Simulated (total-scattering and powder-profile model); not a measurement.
# Ripples and resolution in the pair distribution function of Li₃In

Li₃In (space group Fm3̄m, No. 225), a = 6.587 Å (computed by DFT). G(r) was computed from the structure for X-rays, with the data cut at Q = 16, 25 and 35 Å⁻¹.

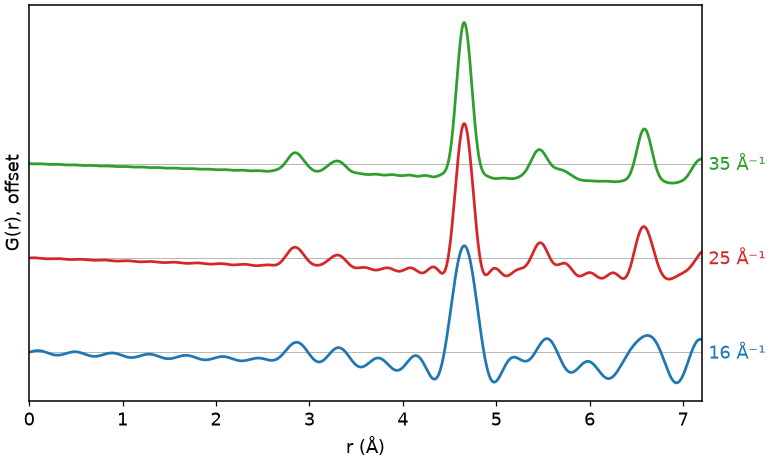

Two distances can be told apart only if they differ by about π/Q_max, which is 0.20 Å at 16 Å⁻¹ and 0.09 Å at 35 Å⁻¹. Thermal motion sets another limit: the pairs at the first distance alone give a peak about 0.21 Å wide, however far the data go. The cut also leaves ripples around every peak, with a period of about 2π/Q_max, 0.39 Å in the lowest curve. They are no distances, though they look like small peaks. The run says nothing on whether this crystal structure is the stable one.
